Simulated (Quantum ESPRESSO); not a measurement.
# CaMg₂Bi₂ seen along its three axes

CaMg₂Bi₂ in the trigonal space group P3̄m1, with a = 4.738 Å and c = 7.590 Å. This is the relaxed structure, by PBEsol in Quantum ESPRESSO.

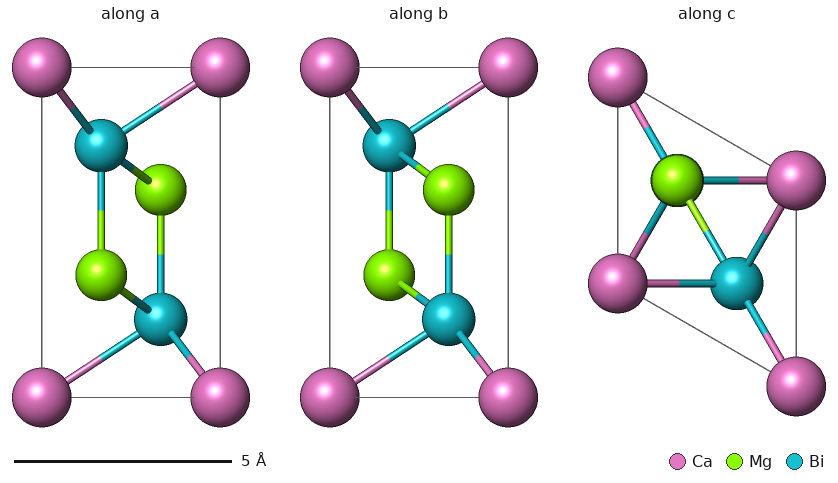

Down c the outline of the cell is a rhombus with angles of 60° and 120°, 4.74 Å on a side. The other two views show the cell's height c = 7.59 Å.

Atoms that lie behind one another merge in such a view: the 12 balls drawn show at 8 places down a, 8 places down b and 6 places down c.

Run time: 8.5 min on 4 MPI ranks of Arm Neoverse V2, shared host (Quantum ESPRESSO's pw.x, cell relaxation, PBEsol, CaMg2Bi2, 5 atoms, k-mesh 6×6×4, cutoff 1142.9 eV).

[This study's Quantum ESPRESSO runs used version 7.5.]
